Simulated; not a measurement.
# C₄H₁₂Ge: a spread of methods and bases, part 2 of 2

Gaussian basis; the settings change from run to run. Earlier steps stand in the parts before.

### 7 HSE06/aug-cc-pVDZ

Set apart from the defaults: atoms shaken by 0.03 Å, D3(BJ) with three-body dispersion.

Contents of in.yaml:

```yaml
crystal:
  periodic: [false, false, false]
  atoms:
    - {symbol: C, position_ang: [0.267495, 0.996077, -1.116061]}
    - {symbol: C, position_ang: [0.692859, 0.024298, -0.108812]}
    - {symbol: C, position_ang: [1.723047, -0.933413, -0.702270]}
    - {symbol: C, position_ang: [-0.476603, -0.721585, 0.531973]}
    - {symbol: Ge, position_ang: [-1.856189, 0.405508, 1.451641]}
    - {symbol: H, position_ang: [-0.412881, 1.763920, -0.664866]}
    - {symbol: H, position_ang: [1.145616, 1.558596, -1.603511]}
    - {symbol: H, position_ang: [-0.306027, 0.513095, -2.023798]}
    - {symbol: H, position_ang: [1.150313, 0.613039, 0.721865]}
    - {symbol: H, position_ang: [2.586644, -0.381027, -1.025416]}
    - {symbol: H, position_ang: [1.284036, -1.463500, -1.523989]}
    - {symbol: H, position_ang: [2.037686, -1.614497, 0.064878]}
    - {symbol: H, position_ang: [-0.177855, -1.507375, 1.175024]}
    - {symbol: H, position_ang: [-1.021092, -1.236444, -0.333362]}
    - {symbol: H, position_ang: [-2.752490, 1.185319, 0.471106]}
    - {symbol: H, position_ang: [-2.742771, -0.511218, 2.263427]}
    - {symbol: H, position_ang: [-1.143534, 1.320645, 2.358415]}
basis:
  gaussian: {orbitals: aug-cc-pVDZ}
hamiltonian: {xc: {name: HSE06}, dispersion: d3bjatm}
```

Run with:

```
dft run in.yaml --threads 4 --pin off --events-out ev --progress --plain --max-ram 11315MiB
```

What it wrote, cut to the lines that bear on the results:

```text
Functional definition: HSE06
  name "HSE06"
  cite "Heyd, Scuseria & Ernzerhof, J. Chem. Phys. 118, 8207 (2003) doi:10.1063/1.1564060"
  cite "Krukau, Vydrov, Izmaylov & Scuseria, J. Chem. Phys. 125, 224106 (2006) doi:10.1063/1.2404663"
  cite "Heyd & Scuseria, J. Chem. Phys. 120, 7274 (2004) doi:10.1063/1.1668634"
  cite "Ernzerhof & Perdew, J. Chem. Phys. 109, 3313 (1998) doi:10.1063/1.476928"
  cite "Perdew, Burke & Ernzerhof, Phys. Rev. Lett. 77, 3865 (1996) doi:10.1103/PhysRevLett.77.3865"
  parent pbe
[...]
  # The whole range is PBE's own exchange, as in plane waves. The composition of these papers is wPBEh.
[...]
2207 factors; their error is unknown
284 factors; integrals over basis functions are off by at most 3.1e-7 eV
[...]
mean field -60848.47852769 eV, -2236.1403413125 hartree, gradient 4.9e-5 eV, S^2 0.000000; 0 other end points of the search recorded, 0 dependent functions left out
reference -60848.47864044 eV, -2236.1403454561 hartree; 34, 34 occupied and 202, 202 virtual orbitals, 2207 factors
Total energy: -60848.73107324 eV, -2236.1496221902 hartree
```

Wall time 7.5 s (4 threads of Arm Neoverse V1, shared host); peak memory 0.74 GiB.

### 8 RPA/6-31G

Set apart from the defaults: charge -1, multiplicity 2, high accuracy.

Contents of in.yaml:

```yaml
crystal:
  periodic: [false, false, false]
  atoms:
    - {symbol: C, position_ang: [0.246933, 1.045431, -1.142505]}
    - {symbol: C, position_ang: [0.681089, 0.038848, -0.086836]}
    - {symbol: C, position_ang: [1.711180, -0.926080, -0.659244]}
    - {symbol: C, position_ang: [-0.505251, -0.729089, 0.492888]}
    - {symbol: Ge, position_ang: [-1.843058, 0.365398, 1.422117]}
    - {symbol: H, position_ang: [-0.436453, 1.796380, -0.738144]}
    - {symbol: H, position_ang: [1.108396, 1.572553, -1.559653]}
    - {symbol: H, position_ang: [-0.266757, 0.541260, -1.967540]}
    - {symbol: H, position_ang: [1.158729, 0.592908, 0.731913]}
    - {symbol: H, position_ang: [2.585224, -0.392648, -1.042603]}
    - {symbol: H, position_ang: [1.282201, -1.500952, -1.486235]}
    - {symbol: H, position_ang: [2.054402, -1.636547, 0.097004]}
    - {symbol: H, position_ang: [-0.152808, -1.473700, 1.213441]}
    - {symbol: H, position_ang: [-1.016718, -1.284542, -0.301408]}
    - {symbol: H, position_ang: [-2.717844, 1.167441, 0.441251]}
    - {symbol: H, position_ang: [-2.768395, -0.537235, 2.258974]}
    - {symbol: H, position_ang: [-1.140070, 1.360174, 2.366882]}
basis:
  gaussian: {orbitals: 6-31G}
total_charge: -1
magnetization: {spin_polarized: true, initial_magnetization: 1}
hamiltonian: {xc: {name: PBE}}
correlation: {method: rpa}
accuracy: high
```

Launched as before.

What it wrote, cut to the lines that bear on the results:

```text
Functional definition: PBE
  name "PBE"
  cite "Perdew, Burke & Ernzerhof, Phys. Rev. Lett. 77, 3865 (1996) doi:10.1103/PhysRevLett.77.3865"
  parent pbe
[...]
2258 factors; integrals over basis functions are off by at most 5.2e-9 eV
[...]
mean field -60833.72178080 eV, -2235.5980408669 hartree, gradient 2.4e-8 eV, S^2 0.750829; 8 other end points of the search recorded, 0 dependent functions left out
13 core orbitals not correlated: weight in the atoms' cores, before any rotation towards them, 1.000 or more for the frozen orbitals, at most 0.000 for the correlated occupied ones
reference -60769.18425049 eV, -2233.2263303730 hartree; 22, 21 occupied and 54, 55 virtual orbitals, 2258 factors
Total energy: -60795.52150768 eV, -2234.1942067227 hartree
```

It took 16 s on 4 threads of Arm Neoverse V1, shared host; peak memory 0.69 GiB.

⟨S²⟩ 0.751.

### 9 revPBE/cc-pVTZ-DK

This run has multiplicity 3, atoms shaken by 0.03 Å, a grid of angular degree 47, finite nuclei, D4 dispersion.

Contents of in.yaml:

```yaml
crystal:
  periodic: [false, false, false]
  atoms:
    - {symbol: C, position_ang: [0.236901, 1.055159, -1.130894]}
    - {symbol: C, position_ang: [0.682937, 0.022561, -0.090168]}
    - {symbol: C, position_ang: [1.728923, -0.908136, -0.663334]}
    - {symbol: C, position_ang: [-0.488003, -0.766078, 0.499442]}
    - {symbol: Ge, position_ang: [-1.849611, 0.371875, 1.436253]}
    - {symbol: H, position_ang: [-0.400243, 1.717453, -0.743894]}
    - {symbol: H, position_ang: [1.101634, 1.559375, -1.590195]}
    - {symbol: H, position_ang: [-0.265637, 0.568347, -1.936289]}
    - {symbol: H, position_ang: [1.129077, 0.604666, 0.717015]}
    - {symbol: H, position_ang: [2.563246, -0.380790, -1.025813]}
    - {symbol: H, position_ang: [1.330510, -1.485205, -1.478763]}
    - {symbol: H, position_ang: [2.051006, -1.603625, 0.209182]}
    - {symbol: H, position_ang: [-0.128172, -1.431236, 1.205986]}
    - {symbol: H, position_ang: [-1.043355, -1.289111, -0.235704]}
    - {symbol: H, position_ang: [-2.731910, 1.161420, 0.471898]}
    - {symbol: H, position_ang: [-2.784149, -0.527632, 2.232242]}
    - {symbol: H, position_ang: [-1.154977, 1.370370, 2.354051]}
basis:
  gaussian: {orbitals: cc-pVTZ-DK, final_grid: {core_spheres: 20, valence_spheres: 16, degree: 47}, nuclear_model: gaussian}
magnetization: {spin_polarized: true, initial_magnetization: 2}
hamiltonian: {xc: {name: revPBE}, dispersion: d4}
```

Same command.

What it wrote, cut to the lines that bear on the results:

```text
Functional definition: revPBE
  name "revPBE"
  cite "Zhang & Yang, Phys. Rev. Lett. 80, 890 (1998) doi:10.1103/PhysRevLett.80.890"
  cite "Perdew, Burke & Ernzerhof, Phys. Rev. Lett. 77, 3865 (1996) doi:10.1103/PhysRevLett.77.3865"
[...]
1753 factors; their error is unknown
[...]
mean field -61446.29515980 eV, -2258.1096973279 hartree, gradient 1.4e-5 eV, S^2 2.003299; 6 other end points of the search recorded, 0 dependent functions left out
reference -61446.29523130 eV, -2258.1096999554 hartree; 35, 33 occupied and 296, 298 virtual orbitals, 1753 factors
Total energy: -61447.44197011 eV, -2258.1518418293 hartree
Relativity: scalar
```

It took 39 s on 4 threads of Arm Neoverse V1, shared host; peak memory 1.1 GiB.

⟨S²⟩ 2.003.

### 10 wB97X/def2-mTZVP

Options: the search for lower states set to light.

Contents of in.yaml:

```yaml
crystal:
  periodic: [false, false, false]
  atoms:
    - {symbol: C, position_ang: [0.246933, 1.045431, -1.142505]}
    - {symbol: C, position_ang: [0.681089, 0.038848, -0.086836]}
    - {symbol: C, position_ang: [1.711180, -0.926080, -0.659244]}
    - {symbol: C, position_ang: [-0.505251, -0.729089, 0.492888]}
    - {symbol: Ge, position_ang: [-1.843058, 0.365398, 1.422117]}
    - {symbol: H, position_ang: [-0.436453, 1.796380, -0.738144]}
    - {symbol: H, position_ang: [1.108396, 1.572553, -1.559653]}
    - {symbol: H, position_ang: [-0.266757, 0.541260, -1.967540]}
    - {symbol: H, position_ang: [1.158729, 0.592908, 0.731913]}
    - {symbol: H, position_ang: [2.585224, -0.392648, -1.042603]}
    - {symbol: H, position_ang: [1.282201, -1.500952, -1.486235]}
    - {symbol: H, position_ang: [2.054402, -1.636547, 0.097004]}
    - {symbol: H, position_ang: [-0.152808, -1.473700, 1.213441]}
    - {symbol: H, position_ang: [-1.016718, -1.284542, -0.301408]}
    - {symbol: H, position_ang: [-2.717844, 1.167441, 0.441251]}
    - {symbol: H, position_ang: [-2.768395, -0.537235, 2.258974]}
    - {symbol: H, position_ang: [-1.140070, 1.360174, 2.366882]}
basis:
  gaussian: {orbitals: def2-mTZVP}
hamiltonian: {xc: {name: wB97X}}
scf: {lower_state_search: light}
```

Same command.

What it wrote, cut to the lines that bear on the results:

```text
Functional definition: wB97X
  name "wB97X"
  cite "Chai & Head-Gordon, J. Chem. Phys. 128, 084106 (2008) doi:10.1063/1.2834918"
  cite "Becke, J. Chem. Phys. 107, 8554 (1997) doi:10.1063/1.475007"
[...]
  # The coefficients of nought are those of the uniform gas.
[...]
      + exact_x_lr(omega)
[...]
      + integral(e_c_pw_opposite_spin*poly(b97_u_opposite, 1, cos1, cos2, cos3, cos4))
1648 factors; their error is unknown
456 factors; integrals over basis functions are off by at most 5.3e-6 eV
[...]
mean field -60863.39066264 eV, -2236.6883521643 hartree, gradient 2.2e-5 eV, S^2 0.000000; 0 other end points of the search recorded, 0 dependent functions left out
reference -60863.39062187 eV, -2236.6883506660 hartree; 34, 34 occupied and 114, 114 virtual orbitals, 1648 factors
Total energy: -60863.39062187 eV, -2236.6883506660 hartree
```

Wall time 6.5 s (4 threads of Arm Neoverse V1, shared host); peak memory 0.48 GiB.

### 11 The runs in one table

| level | charge | multiplicity | geometry | functions | energy (eV) | time |
| --- | --- | --- | --- | --- | --- | --- |
| B3LYP/def2-TZVP | 0 | 1 | shaken | 244 | -60865.681 | 33 s |
| B2PLYP/def2-mTZVP | 0 | 1 | relaxed | 148 | -60846.860 | 5.5 s |
| revPBE0/def2-mTZVPP | 0 | 1 | relaxed | 172 | -60857.836 | 1.8 s |
| PBE0-DH/STO-3G | 0 | 1 | relaxed | 50 | -60147.586 | 1.2 s |
| SVWN5/6-31G* | 0 | 1 | relaxed | 119 | -60727.010 | 6.5 s |
| HSE06/aug-cc-pVDZ | 0 | 1 | shaken | 236 | -60848.731 | 7.5 s |
| RPA/6-31G | -1 | 2 | relaxed | 89 | -60795.522 | 16 s |
| revPBE/cc-pVTZ-DK | 0 | 3 | shaken | 331 | -61447.442 | 39 s |
| wB97X/def2-mTZVP | 0 | 1 | relaxed | 148 | -60863.391 | 6.5 s |

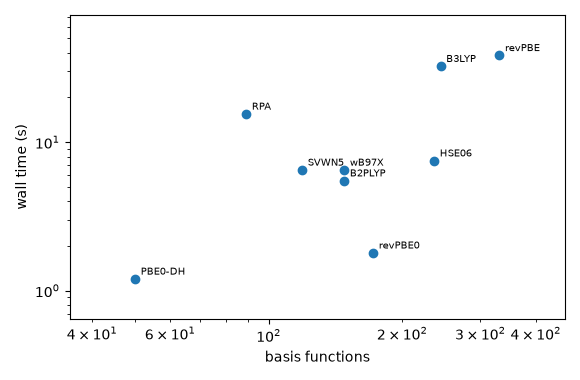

Wall time against the number of basis functions (shared host).

### 12 Summary of results

This closing draws on all 2 parts.

| quantity | value |
| --- | --- |
| runs | 9 |
| quickest | PBE0-DH/STO-3G, 1.2 s |
| slowest | revPBE/cc-pVTZ-DK, 39 s |
| spread of total energies, same state and geometry | 715.8 eV |

**Reading.** revPBE/cc-pVTZ-DK took 32 times as long as PBE0-DH/STO-3G. The jobs differ in tasks and options as well as level. Total energies at one charge and spin differ by 716 eV between levels, so only differences within one level mean anything. At the PBE0-D4/def2-TZVP geometry and in the same state, the sound runs without point charges leave forces up to 0.61 eV/Å (SVWN5/6-31G*), against 2.0 eV/Å where the atoms were moved.
